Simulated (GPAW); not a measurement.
# The S K absorption edge of HfS₂

HfS₂ in the trigonal space group P3̄m1, a = 3.640 Å and c = 6.056 Å. The absorbing S atom has three Hf at 2.54 Å as nearest neighbours. The S K edge was computed with LDA in GPAW, from dipole transitions into the empty bands. One of the 9 atoms of the repeated cell carries a full core hole. The lines are broadened by a Gaussian of 0.9 eV full width that widens to 3.5 eV at 25 eV.

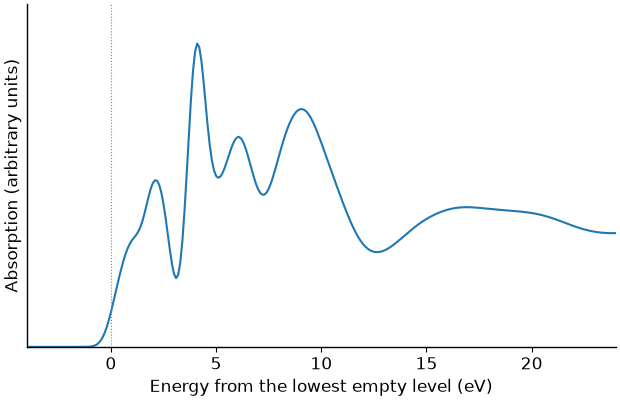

The curve maps the empty p states around the S atom, as the electron comes from a 1s level. The strongest maximum lies 4.1 eV above the lowest empty level, with others at 2.1 eV, 6.1 eV, 9.1 eV and 16.9 eV. The cell is small for a core hole: its images are 6.3 Å away. The cell is a computed one, so distances may differ a little from measured ones.

Wall times of the underlying runs (GPAW, LDA, HfS2, cutoff 430 eV), all on 4 MPI ranks of Intel Xeon Platinum 8375C at 2.90GHz (Ice Lake), shared host:

| run | atoms | k-mesh | spectrum's k-mesh | empty bands | core hole | wall time |
| --- | --- | --- | --- | --- | --- | --- |
| SCF | 3 | 8×8×4 | – | – | – | 7.5 s |
| core-level spectrum | 9 | 4×4×4 | 5×5×5 | 142 | FCH | 2.9 min |
